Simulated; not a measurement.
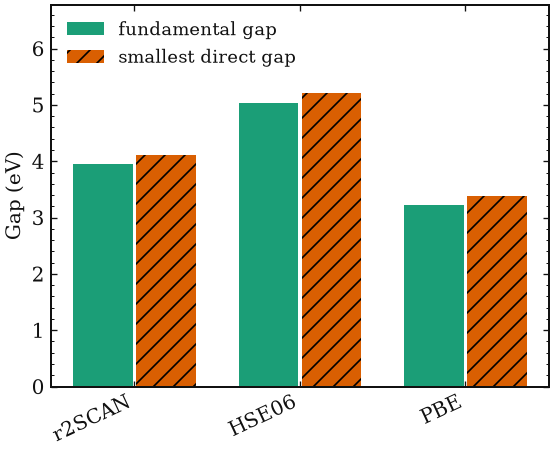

Gaps of Ga₂O₃, space group R-3c, 10 atoms in the cell, epitaxial (xy) strain −3.0%, at several levels of theory on one cell (plane waves and PAW; edges over the mesh and the special points).

How does the gap depend on the level, and does its kind change?

Answer. In rising order: PBE 3.23 eV, r2SCAN 3.95 eV and HSE06 5.04 eV. It is indirect at every level.

Time and hardware: 3 timed runs behind this needed 4.1 to 56 s of wall time each, on 2 threads of AMD EPYC 7R13 (Zen 3), plus one NVIDIA H100 GPU for one of the runs. Shared hosts; development build.
